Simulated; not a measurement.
Single-point calculation of C2HClF

C2HClF, multiplicity 2, computed with UKS PBE-D4/def2-TZVPP.

The geometry is a minimum found at another level. The geometry comes from this level: PBE0-D4/def2-TZVP.

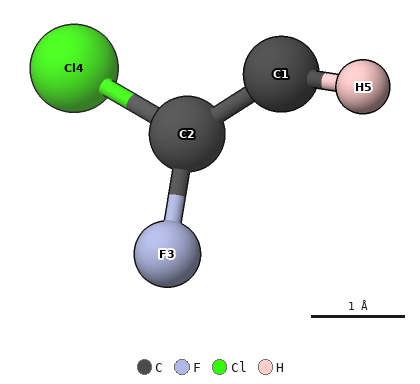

Fig. 1: The structure (ball-and-stick view, seen at an oblique angle; atoms are numbered from 1 in the order of the input).

Summary

```tsv
quantity	value
outcome	converged
total energy	−17318.6545 eV
mean-field energy	−17318.5668 eV
dispersion energy	−0.0877 eV
⟨S²⟩	0.758
SCF solution under orbital rotations	stable
hardware	2 threads of Arm Neoverse V2, 23 GiB of memory available, shared host
wall time	2.3 s (CPU time 4.4 s)
peak memory	0.25 GiB
```

Input
```yaml
crystal:
  periodic: [false, false, false]
  atoms:
    - {symbol: C, position_ang: [0.797181, 0.130224, 0.507896]}
    - {symbol: C, position_ang: [-0.264829, -0.139800, -0.191181]}
    - {symbol: F, position_ang: [-1.183248, 0.763690, -0.531209]}
    - {symbol: Cl, position_ang: [-0.649970, -1.696278, -0.784014]}
    - {symbol: H, position_ang: [1.300866, 0.942163, 0.998519]}
basis:
  gaussian: {orbitals: def2-TZVPP}
magnetization: {spin_polarized: true, initial_magnetization: 1}
hamiltonian: {xc: pbe, dispersion: d4}
```

Launched with:
```bash
dft run in.yaml --threads 2 --pin off --events-out ev --progress --plain --max-ram 4352MiB
```

The program's output
```
Functional definition: PBE
  name "PBE"
  cite "Perdew, Burke & Ernzerhof, Phys. Rev. Lett. 77, 3865 (1996) doi:10.1103/PhysRevLett.77.3865"
  parent pbe
  parameter kappa = 0.804
  parameter beta = 0.06672455060314922
  exchange = pbe_x(kappa = kappa, mu = beta*pi^2/3)
  correlation = pbe_c(beta = beta)
869 factors; their error is unknown
mean field evaluation 1: about -17300.9638 eV, gradient 5.6e1 eV
mean field evaluation 2: about -17220.2511 eV, gradient 1.2e2 eV
mean field evaluation 4: about -17317.8656 eV, gradient 1.2e1 eV
mean field evaluation 8: about -17318.5830 eV, gradient 4.0e-1 eV
mean field evaluation 16: about -17318.5668 eV, gradient 7.7e-4 eV
mean field -17318.56677330 eV, -636.4455899725 hartree, gradient 6.2e-5 eV, S^2 0.757920; 0 other end points of the search recorded, 0 dependent functions left out
reference -17318.56680297 eV, -636.4455910629 hartree; 20, 19 occupied and 129, 130 virtual orbitals, 869 factors
Total energy: -17318.65453572 eV, -636.4488151822 hartree
```
